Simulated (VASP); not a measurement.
# SnS2 (Berndtite-2T): what each functional gives, and what it costs, part 2 of 6

Wanted: bands and gap of SnS2 (Berndtite-2T) from one functional after another. LASPH is on for some levels and off for others; the table marks which. The start is a cell from a database of measured crystal structures.

VASP 6.6.1, plane waves and PAW; the level of theory is named at each step.

Still holding for the runs below: Spin-orbit coupling is off here; with elements this heavy it splits and shifts levels by tenths of an eV or more.

So far, least gap on mesh and path (eV): step 2 (bands, level LDA, k 4×4×3) 1.25; step 3 (bands, level PBEsol, k 4×4×3) 1.33.

The database entry behind the starting cell differs from later determinations by our own check (c about 0.5 % short), so it need not match the best structure at ambient conditions.

**4. Bands with PBE, k 4×4×3**

This step: PBE; plane waves and PAW (Sn_d, S) (VASP 6.6.1).

PBE, the usual starting point, adds the gradient of the density.

File INCAR:

```
SYSTEM = SnS2
PREC = Accurate
ENCUT = 400
EDIFF = 1E-06
NELM = 100
ISMEAR = 0
SIGMA = 0.02
LREAL = .FALSE.
ALGO = Normal
GGA = PE
NBANDS = 26
LORBIT = 11
LWAVE = .FALSE.
LCHARG = .FALSE.
KPAR = 4
```

File POSCAR:

```
SnS2
1.0
    3.6390000000      0.0000000000      0.0000000000
   -1.8195000000      3.1514664444      0.0000000000
    0.0000000000      0.0000000000      5.8680000000
Sn S
1 2
Direct
    0.0000000000      0.0000000000      0.0000000000
    0.3333333333      0.6666666667      0.2500000000
    0.6666666667      0.3333333333      0.7500000000
```

File KPOINTS:

```
Automatic mesh
0
Gamma
4 4 3
0 0 0
```

File KPOINTS_OPT:

```
Line mode
16
Line-mode
Reciprocal
  0.00000000   0.00000000   0.00000000 GAMMA
  0.50000000   0.00000000   0.00000000 M

  0.50000000   0.00000000   0.00000000 M
  0.33333333   0.33333333   0.00000000 K

  0.33333333   0.33333333   0.00000000 K
  0.00000000   0.00000000   0.00000000 GAMMA

  0.00000000   0.00000000   0.00000000 GAMMA
  0.00000000   0.00000000   0.50000000 A

  0.00000000   0.00000000   0.50000000 A
  0.50000000   0.00000000   0.50000000 L

  0.50000000   0.00000000   0.50000000 L
  0.33333333   0.33333333   0.50000000 H

  0.33333333   0.33333333   0.50000000 H
  0.00000000   0.00000000   0.50000000 A

  0.50000000   0.00000000   0.50000000 L
  0.50000000   0.00000000   0.00000000 M

  0.33333333   0.33333333   0.00000000 K
  0.33333333   0.33333333   0.50000000 H
```

The projector-augmented-wave data sets are Sn_d and S (PBE family, release 64).

Started as:

```bash
mpirun -np 4 vasp_std
```

Numbers of over 12 decimals in the logs are rounded to 6 here.

Log:

```text
[banner, memory and clock lines left out]
running    4 mpi-ranks, on    1 nodes
[...]
LDA part: xc-table for (Slater+PW92), standard interpolation
 POSCAR, INCAR and KPOINTS ok, starting setup
[...]
entering main loop
       N       E                     dE             d eps       ncg     rms          rms(c)
DAV:   1     0.191803087680E+03    0.19180E+03   -0.98337E+03   514   0.992E+02
DAV:   2     0.107075276297E+02   -0.18110E+03   -0.17032E+03   512   0.325E+02
DAV:   3    -0.127421541148E+02   -0.23450E+02   -0.23136E+02   584   0.929E+01
DAV:   4    -0.135659392055E+02   -0.82379E+00   -0.82253E+00   576   0.190E+01
[...]
DAV:  10    -0.130574500744E+02    0.10266E-04   -0.28519E-04   640   0.940E-02    0.674E-02
DAV:  11    -0.130575086226E+02   -0.58548E-04   -0.71955E-05   514   0.438E-02    0.176E-02
DAV:  12    -0.130575090311E+02   -0.40850E-06   -0.30537E-06   624   0.101E-02
   1 F= -.13057509E+02 E0= -.13057509E+02  d E =-.634411E-14
 Start KPOINTS_OPT (optional k-point list driver)
k-point batch [1-9\144]
       N       E                     dE             ncg
DAV:   1     0.451234906638E+03   -0.66771E+03      538
DAV:   2    -0.118139240427E+04   -0.16326E+04      504
DAV:   3    -0.139054278463E+04   -0.20915E+03      576
DAV:   4    -0.139763028293E+04   -0.70875E+01      584
DAV:   5    -0.139780909745E+04   -0.17881E+00      616
DAV:   6    -0.139781502996E+04   -0.59325E-02      592
DAV:   7    -0.139781539542E+04   -0.36546E-03      672
DAV:   8    -0.139781539995E+04   -0.45301E-05      536
DAV:   9    -0.139781540026E+04   -0.30642E-06      424
[...]
k-point batch [136-144\144]
       N       E                     dE             ncg
DAV:   1     0.305498515576E+03   -0.75051E+04      534
DAV:   2    -0.131048049999E+04   -0.16160E+04      516
DAV:   3    -0.151507164321E+04   -0.20459E+03      570
DAV:   4    -0.152204796479E+04   -0.69763E+01      544
DAV:   5    -0.152223802178E+04   -0.19006E+00      664
DAV:   6    -0.152224295544E+04   -0.49337E-02      584
DAV:   7    -0.152224325655E+04   -0.30111E-03      728
DAV:   8    -0.152224325855E+04   -0.20004E-05      512
DAV:   9    -0.152224325865E+04   -0.99572E-07      440
```

Elapsed: 56 s, on 4 MPI ranks of AMD EPYC 7R43, shared host; peak memory 0.53 GiB.

Parts of OUTCAR (step 4):

```text
  Total        2.0768642      2.0768642      1.5375265      0.0000000      0.0000000      0.0000000
  in kB       49.4463049     49.4463049     36.6056686      0.0000000      0.0000000      0.0000000
  external PRESSURE =      45.1660928 kB  Pullay stress =       0.0000000 kB

 POSITION                                       TOTAL-FORCE (eV/Angst)
 -----------------------------------------------------------------------------------
      0.00000      0.00000      0.00000        -0.000000      0.000000      0.000000
     -0.00000      2.10098      1.46700         0.000000     -0.000000      0.188216
      1.81950      1.05049      4.40100        -0.000000      0.000000     -0.188216
 -----------------------------------------------------------------------------------
    total drift:                               -0.000000      0.000000      0.000000

  FREE ENERGIE OF THE ION-ELECTRON SYSTEM (eV)
  ---------------------------------------------------
  free  energy   TOTEN  =       -13.0575090311 eV

  energy  without entropy=      -13.0575090311  energy(sigma->0) =      -13.05750903

[... 2 parts as in an earlier step ...]

[... 1 further part left out ...]
[key lines of the parts left out:]
E-fermi :   4.9184
```

At this level the cell is under a pressure of 4.5 GPa, so at these settings it is away from equilibrium.

The electronic bands at the labelled points (eV, zero at the valence-band top; v1 is the highest filled band, c1 the lowest empty one):

```tsv
point	v4	v3	v2	v1	c1	c2	c3	c4
Γ	-0.66	-0.38	-0.38	-0.01	1.98	3.64	5.43	5.43
M	-2.78	-2.59	-1.06	-0.31	1.71	4.47	5.92	6.12
K	-3.60	-3.25	-1.44	-1.44	2.03	6.99	6.99	7.76
Γ	-0.66	-0.38	-0.38	-0.01	1.98	3.64	5.43	5.43
A	-0.75	-0.75	-0.24	-0.24	3.13	3.72	5.17	5.17
L	-2.42	-1.84	-0.76	-0.66	1.49	4.68	5.53	6.37
H	-4.13	-3.63	-0.37	-0.37	3.07	5.36	5.36	7.10
A	-0.75	-0.75	-0.24	-0.24	3.13	3.72	5.17	5.17
jump to L	-2.42	-1.84	-0.76	-0.66	1.49	4.68	5.53	6.37
M	-2.78	-2.59	-1.06	-0.31	1.71	4.47	5.92	6.12
jump to K	-3.60	-3.25	-1.44	-1.44	2.03	6.99	6.99	7.76
H	-4.13	-3.63	-0.37	-0.37	3.07	5.36	5.36	7.10
```

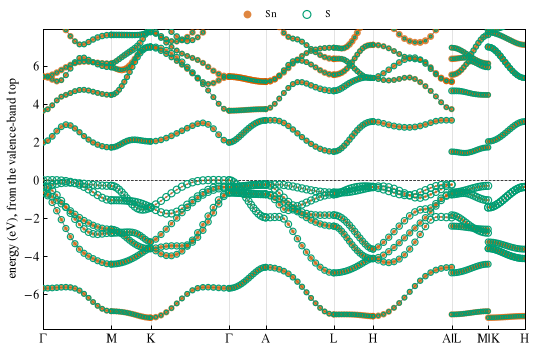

Electronic bands along the path; dots are coloured as in the legend, and their area grows with the weight.

The gap is 1.42 eV, indirect. Against LDA that is +0.17 eV; this run took 1.2 times the core time.

**5. Bands with TB-mBJ, k 4×4×3**

This step: TB-mBJ; plane waves and PAW (Sn_d, S) (VASP 6.6.1).

TB-mBJ is a local potential fitted to gaps: it costs far less than a hybrid but gives no energy.

Edit INCAR of step 4 so:

```diff
@@ -4,3 +4,3 @@
 EDIFF = 1E-06
-NELM = 100
+NELM = 150
 ISMEAR = 0
@@ -9,3 +9,4 @@
 ALGO = Normal
-GGA = PE
+METAGGA = MBJ
+LASPH = .TRUE.
 NBANDS = 26
```

POSCAR is that of step 4.

KPOINTS is that of step 4.

KPOINTS_OPT is that of step 4.

Started as:

```bash
mpirun -np 4 vasp_std
```

Log:

```text
[banner, memory and clock lines left out]
running    4 mpi-ranks, on    1 nodes
[...]
[... a notice as in an earlier step ...]

 LDA part: xc-table for (None), standard interpolation
 POSCAR, INCAR and KPOINTS ok, starting setup
[...]
entering main loop
       N       E                     dE             d eps       ncg     rms          rms(c)
DAV:   1     0.557471553140E+03    0.55747E+03   -0.96447E+03   504   0.973E+02
DAV:   2     0.378415786926E+03   -0.17906E+03   -0.16798E+03   502   0.317E+02
DAV:   3     0.355706816527E+03   -0.22709E+02   -0.22330E+02   584   0.912E+01
DAV:   4     0.354916339641E+03   -0.79048E+00   -0.78939E+00   568   0.182E+01
[...]
DAV:  51     0.358498307247E+03    0.13563E-04   -0.10369E-10   234   0.505E-05    0.126E-04
DAV:  52     0.358498319964E+03    0.12717E-04   -0.51568E-11   234   0.380E-05    0.966E-06
DAV:  53     0.358498319330E+03   -0.63384E-06   -0.31225E-11   234   0.258E-05
   1 F= 0.35849832E+03 E0= 0.35849832E+03  d E =-.105121E-15
 Start KPOINTS_OPT (optional k-point list driver)
k-point batch [1-9\144]
       N       E                     dE             ncg
DAV:   1     0.427316241015E+03   -0.69163E+03      532
DAV:   2    -0.123630543158E+04   -0.16636E+04      534
DAV:   3    -0.143982815513E+04   -0.20352E+03      542
DAV:   4    -0.144688903329E+04   -0.70609E+01      592
DAV:   5    -0.144717438145E+04   -0.28535E+00      712
DAV:   6    -0.144717717316E+04   -0.27917E-02      614
DAV:   7    -0.144717729768E+04   -0.12452E-03      714
DAV:   8    -0.144717729903E+04   -0.13467E-05      564
DAV:   9    -0.144717729910E+04   -0.73231E-07      384
[...]
k-point batch [136-144\144]
       N       E                     dE             ncg
DAV:   1     0.292536676959E+03   -0.75180E+04      536
DAV:   2    -0.135143523485E+04   -0.16440E+04      540
DAV:   3    -0.155300983257E+04   -0.20157E+03      546
DAV:   4    -0.155992415450E+04   -0.69143E+01      560
DAV:   5    -0.156021432244E+04   -0.29017E+00      712
DAV:   6    -0.156022014397E+04   -0.58215E-02      624
DAV:   7    -0.156022027593E+04   -0.13196E-03      776
DAV:   8    -0.156022027750E+04   -0.15681E-05      568
DAV:   9    -0.156022027754E+04   -0.43596E-07      456
```

It took 1.8 min on 4 MPI ranks; peak memory 0.55 GiB; 7 min of CPU time.

OUTCAR, selected parts (step 5):

```text
  Total      -93.0882515    -93.0882515    -94.9162074     -0.0000000     -0.0000000      0.0000000
  in kB    -2216.2594844  -2216.2594845  -2259.7797426     -0.0000000     -0.0000000      0.0000000
  external PRESSURE =   -2230.7662372 kB  Pullay stress =       0.0000000 kB

 POSITION                                       TOTAL-FORCE (eV/Angst)
 -----------------------------------------------------------------------------------
      0.00000      0.00000      0.00000         0.000000      0.000000      0.000000
     -0.00000      2.10098      1.46700        -0.000000      0.000000     -1.736487
      1.81950      1.05049      4.40100         0.000000     -0.000000      1.736487
 -----------------------------------------------------------------------------------
    total drift:                               -0.000000      0.000000      0.000000

  FREE ENERGIE OF THE ION-ELECTRON SYSTEM (eV)
  ---------------------------------------------------
  free  energy   TOTEN  =       358.4983193302 eV

  energy  without entropy=      358.4983193302  energy(sigma->0) =      358.49831933

[... 2 parts as in an earlier step ...]

[... 1 further part left out ...]
[key lines of the parts left out:]
E-fermi :   4.7837
```

This functional is a potential without an energy, so its energies, forces and stress mean nothing and are not read.

Electronic bands along the path, in eV, zero at the valence-band top; v1 is the highest filled band, c1 the lowest empty one:

```tsv
point	v4	v3	v2	v1	c1	c2	c3	c4
Γ	-0.71	-0.38	-0.38	-0.01	2.84	4.64	6.29	6.29
M	-2.51	-2.47	-0.83	-0.31	2.44	5.41	6.87	6.98
K	-3.29	-3.06	-1.24	-1.24	2.81	7.70	7.70	8.67
Γ	-0.71	-0.38	-0.38	-0.01	2.84	4.64	6.29	6.29
A	-0.79	-0.79	-0.26	-0.26	3.79	4.74	6.04	6.04
L	-2.32	-1.64	-0.66	-0.61	2.28	5.59	6.51	7.19
H	-3.77	-3.37	-0.32	-0.32	3.68	6.28	6.28	8.07
A	-0.79	-0.79	-0.26	-0.26	3.79	4.74	6.04	6.04
jump to L	-2.32	-1.64	-0.66	-0.61	2.28	5.59	6.51	7.19
M	-2.51	-2.47	-0.83	-0.31	2.44	5.41	6.87	6.98
jump to K	-3.29	-3.06	-1.24	-1.24	2.81	7.70	7.70	8.67
H	-3.77	-3.37	-0.32	-0.32	3.68	6.28	6.28	8.07
```

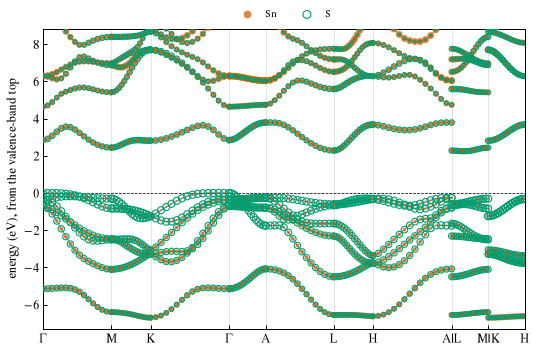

Electronic bands along the path; dots are coloured as in the legend, and their area grows with the weight.

The gap is 2.24 eV, indirect. Against LDA that is +0.99 eV; this run took 2.3 times the core time.

**6. Bands with BLYP, k 4×4×3**

This step: BLYP; plane waves and PAW (Sn_d, S) (VASP 6.6.1).

BLYP comes from molecular chemistry and underbinds dense solids.

File INCAR:

```
SYSTEM = SnS2
PREC = Accurate
ENCUT = 400
EDIFF = 1E-06
NELM = 100
ISMEAR = 0
SIGMA = 0.02
LREAL = .FALSE.
ALGO = Normal
GGA = B5
ALDAX = 1
AGGAX = 1
AGGAC = 1
ALDAC = 0
NBANDS = 26
LORBIT = 11
LWAVE = .FALSE.
LCHARG = .FALSE.
KPAR = 4
```

POSCAR is that of step 5.

KPOINTS is that of step 5.

KPOINTS_OPT is that of step 5.

Started as:

```bash
mpirun -np 4 vasp_std
```

Log:

```text
[banner, memory and clock lines left out]
running    4 mpi-ranks, on    1 nodes
[...]
[... a notice as in an earlier step ...]

 LDA part: xc-table for (Slater(with rela. corr.)+VWN5), standard interpolation
 POSCAR, INCAR and KPOINTS ok, starting setup
[...]
entering main loop
       N       E                     dE             d eps       ncg     rms          rms(c)
DAV:   1     0.195165906674E+03    0.19517E+03   -0.98429E+03   514   0.992E+02
DAV:   2     0.126882157176E+02   -0.18248E+03   -0.17177E+03   512   0.324E+02
DAV:   3    -0.109622272396E+02   -0.23650E+02   -0.23362E+02   580   0.935E+01
DAV:   4    -0.117816862437E+02   -0.81946E+00   -0.81823E+00   584   0.190E+01
[...]
DAV:  11    -0.111068449545E+02   -0.21059E-04   -0.52788E-05   572   0.452E-02    0.359E-02
DAV:  12    -0.111068431607E+02    0.17938E-05   -0.43477E-06   580   0.109E-02    0.517E-03
DAV:  13    -0.111068436007E+02   -0.44005E-06   -0.10008E-06   464   0.919E-03
   1 F= -.11106844E+02 E0= -.11106844E+02  d E =-.101337E-20
 Start KPOINTS_OPT (optional k-point list driver)
k-point batch [1-9\144]
       N       E                     dE             ncg
DAV:   1     0.554836847360E+03   -0.56411E+03      536
DAV:   2    -0.108875672239E+04   -0.16436E+04      512
DAV:   3    -0.130053633801E+04   -0.21178E+03      570
DAV:   4    -0.130790871683E+04   -0.73724E+01      568
DAV:   5    -0.130809871613E+04   -0.19000E+00      622
DAV:   6    -0.130810560412E+04   -0.68880E-02      600
DAV:   7    -0.130810603467E+04   -0.43054E-03      688
DAV:   8    -0.130810604014E+04   -0.54730E-05      520
DAV:   9    -0.130810604023E+04   -0.95381E-07      436
[...]
k-point batch [136-144\144]
       N       E                     dE             ncg
DAV:   1     0.407662539606E+03   -0.74029E+04      534
DAV:   2    -0.121533660704E+04   -0.16230E+04      516
DAV:   3    -0.142261518464E+04   -0.20728E+03      572
DAV:   4    -0.142975508074E+04   -0.71399E+01      544
DAV:   5    -0.142995458901E+04   -0.19951E+00      670
DAV:   6    -0.142995884238E+04   -0.42534E-02      584
DAV:   7    -0.142995912981E+04   -0.28743E-03      710
DAV:   8    -0.142995913472E+04   -0.49124E-05      512
DAV:   9    -0.142995913495E+04   -0.22818E-06      456
```

It took 62 s on 4 MPI ranks; peak memory 0.53 GiB; 4 min of CPU time.

OUTCAR, selected parts (step 6):

```text
  Total        4.1662813      4.1662813      2.9526864      0.0000000     -0.0000000      0.0000000
  in kB       99.1914695     99.1914695     70.2980140      0.0000000     -0.0000000      0.0000000
  external PRESSURE =      89.5603176 kB  Pullay stress =       0.0000000 kB

 POSITION                                       TOTAL-FORCE (eV/Angst)
 -----------------------------------------------------------------------------------
      0.00000      0.00000      0.00000         0.000000      0.000000      0.000000
     -0.00000      2.10098      1.46700         0.000000     -0.000000      0.464959
      1.81950      1.05049      4.40100        -0.000000      0.000000     -0.464959
 -----------------------------------------------------------------------------------
    total drift:                               -0.000000      0.000000      0.000000

  FREE ENERGIE OF THE ION-ELECTRON SYSTEM (eV)
  ---------------------------------------------------
  free  energy   TOTEN  =       -11.1068436007 eV

  energy  without entropy=      -11.1068436007  energy(sigma->0) =      -11.10684360

[... 2 parts as in an earlier step ...]

[... 1 further part left out ...]
[key lines of the parts left out:]
E-fermi :   5.3216
```

At this level the cell is under a pressure of 9.0 GPa, so at these settings it is away from equilibrium.

Electronic bands along the path, in eV, zero at the valence-band top; v1 is the highest filled band, c1 the lowest empty one:

```tsv
point	v4	v3	v2	v1	c1	c2	c3	c4
Γ	-0.66	-0.36	-0.36	-0.02	1.91	3.77	5.46	5.46
M	-2.73	-2.55	-1.04	-0.29	1.72	4.56	6.12	6.14
K	-3.50	-3.20	-1.41	-1.41	1.99	7.03	7.03	7.76
Γ	-0.66	-0.36	-0.36	-0.02	1.91	3.77	5.46	5.46
A	-0.75	-0.75	-0.22	-0.22	3.07	3.85	5.19	5.19
L	-2.38	-1.80	-0.74	-0.65	1.48	4.79	5.59	6.61
H	-4.03	-3.58	-0.35	-0.35	3.01	5.43	5.43	7.10
A	-0.75	-0.75	-0.22	-0.22	3.07	3.85	5.19	5.19
jump to L	-2.38	-1.80	-0.74	-0.65	1.48	4.79	5.59	6.61
M	-2.73	-2.55	-1.04	-0.29	1.72	4.56	6.12	6.14
jump to K	-3.50	-3.20	-1.41	-1.41	1.99	7.03	7.03	7.76
H	-4.03	-3.58	-0.35	-0.35	3.01	5.43	5.43	7.10
```

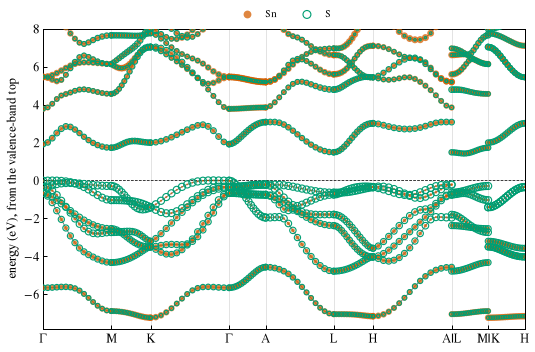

Electronic bands along the path; dots are coloured as in the legend, and their area grows with the weight.

The gap is 1.42 eV, indirect. Against LDA that is +0.17 eV; this run took 1.3 times the core time.

**7. Starting orbitals for the hybrid with PBE, k 4×4×3**

This step: PBE; plane waves and PAW (Sn_d, S) (VASP 6.6.1).

A hybrid converges badly from random orbitals, so a cheap semilocal run writes a WAVECAR on the same mesh first.

File INCAR:

```
SYSTEM = SnS2
PREC = Accurate
ENCUT = 400
EDIFF = 1E-05
NELM = 100
ISMEAR = 0
SIGMA = 0.02
LREAL = .FALSE.
ALGO = Normal
GGA = PE
NBANDS = 19
LORBIT = 11
LWAVE = .TRUE.
LCHARG = .FALSE.
KPAR = 4
```

POSCAR is that of step 6.

KPOINTS is that of step 6.

Started as:

```bash
mpirun -np 4 vasp_std
```

Log:

```text
[... set-up lines as in an earlier step ...]
 entering main loop
       N       E                     dE             d eps       ncg     rms          rms(c)
DAV:   1     0.186405438701E+03    0.18641E+03   -0.10974E+04   348   0.138E+03
DAV:   2     0.789714757645E+01   -0.17851E+03   -0.17140E+03   364   0.353E+02
DAV:   3    -0.129187018724E+02   -0.20816E+02   -0.20384E+02   448   0.114E+02
DAV:   4    -0.135662506747E+02   -0.64755E+00   -0.64625E+00   409   0.203E+01
DAV:   5    -0.135878579550E+02   -0.21607E-01   -0.21604E-01   504   0.373E+00    0.884E+00
DAV:   6    -0.130868290632E+02    0.50103E+00   -0.10225E+00   528   0.113E+01    0.637E+00
DAV:   7    -0.130576518944E+02    0.29177E-01   -0.31159E-01   432   0.363E+00    0.207E+00
DAV:   8    -0.130569813318E+02    0.67056E-03   -0.28483E-02   461   0.173E+00    0.665E-01
DAV:   9    -0.130574494713E+02   -0.46814E-03   -0.28132E-03   397   0.399E-01    0.165E-01
DAV:  10    -0.130574476754E+02    0.17959E-05   -0.36396E-04   448   0.140E-01    0.674E-02
DAV:  11    -0.130575068189E+02   -0.59143E-04   -0.80472E-05   372   0.549E-02    0.186E-02
DAV:  12    -0.130575084818E+02   -0.16629E-05   -0.33346E-06   246   0.142E-02
   1 F= -.13057508E+02 E0= -.13057508E+02  d E =-.170733E-29
 writing wavefunctions
```

It took 5.6 s on 4 MPI ranks; peak memory 0.49 GiB.

Parts of OUTCAR (step 7):

```text
   k-points           NKPTS =      9   k-points in BZ     NKDIM =      9   number of bands    NBANDS=     19

   NELECT =      26.0000    total number of electrons

 E-fermi :   4.9748

 k-point     1 :       0.0000    0.0000    0.0000
  band No.  band energies     occupation
    ...
      9       4.1711      2.00000
     10       4.1711      2.00000
     11       4.4510      2.00000
     12       4.4510      2.00000
     13       4.8196      2.00000
     14       6.8078      0.00000
     15       8.4741      0.00000
     16      10.2649      0.00000
     17      10.2649      0.00000
     18      13.7646      0.00000
    ...

  Total        2.0793344      2.0793344      1.5397342      0.0000000      0.0000000      0.0000000
  in kB       49.5051137     49.5051137     36.6582309      0.0000000      0.0000000      0.0000000
  external PRESSURE =      45.2228195 kB  Pullay stress =       0.0000000 kB

 POSITION                                       TOTAL-FORCE (eV/Angst)
 -----------------------------------------------------------------------------------
      0.00000      0.00000      0.00000         0.000000     -0.000000     -0.000000
     -0.00000      2.10098      1.46700        -0.000000      0.000000      0.187383
      1.81950      1.05049      4.40100         0.000000      0.000000     -0.187383
 -----------------------------------------------------------------------------------
    total drift:                               -0.000000      0.000000      0.000000

  FREE ENERGIE OF THE ION-ELECTRON SYSTEM (eV)
  ---------------------------------------------------
  free  energy   TOTEN  =       -13.0575084818 eV

  energy  without entropy=      -13.0575084818  energy(sigma->0) =      -13.05750848

[... 7 parts as in an earlier step ...]

[... 9 further parts left out ...]
```

The gap is read on the k-mesh alone, so it is an upper bound where the band edges lie off the mesh.

A gap read on the k-mesh alone can miss the band edges.

This step gave:

| Quantity | Value |
| --- | --- |
| SCF cycles | 12 |
| bands | 19 |
| free energy (TOTEN) | -13.06 eV |
| Fermi energy | 4.975 eV |
| pressure | 4.522 GPa |
| valence top at k | 0, 0, 0 |
| least direct gap at k | 0, 0, 0 |
| gap on the k-mesh | 1.433 eV |
| least direct gap on the k-mesh | 1.988 eV |

Force by atom:

```tsv
atom	x (eV/Å)	y (eV/Å)	z (eV/Å)	size
Sn1	0.000	0.000	0.000	0.000
S2	0.000	0.000	0.187	0.187
S3	0.000	0.000	-0.187	0.187
```

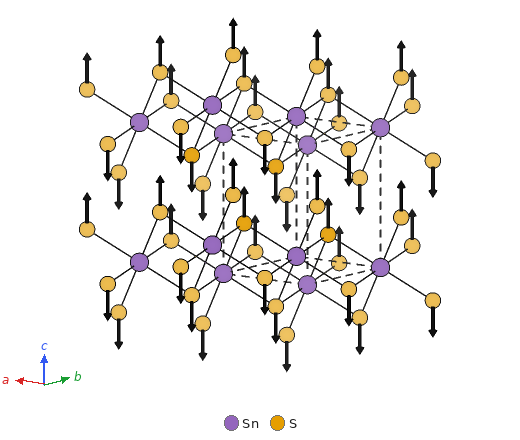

Force as arrows, the longest 0.187 eV/Å. 2×1×1 cells are drawn. Some periodic images of atoms are drawn too.

(Part 2 of 6 ends here.)

[Lines on the potential files, build, host, timing and source positions are cut from VASP's logs without a mark.]

[Logs are printed without paths, hosts, clocks, repeated set-up lines and the standing remarks that a program may print on its own settings, such as how far it seeks lower states.]

[Hosts, paths, dates, database ids (printed as entryN), source tags and the programs' standing remarks are cut or masked in the printed files.]

[A measured line is paired with the nearest computed mode of its activity, which favours agreement.]

[In band tables of VASP the shares of atoms and orbitals are scaled to a sum of 1 inside the atoms' spheres.]
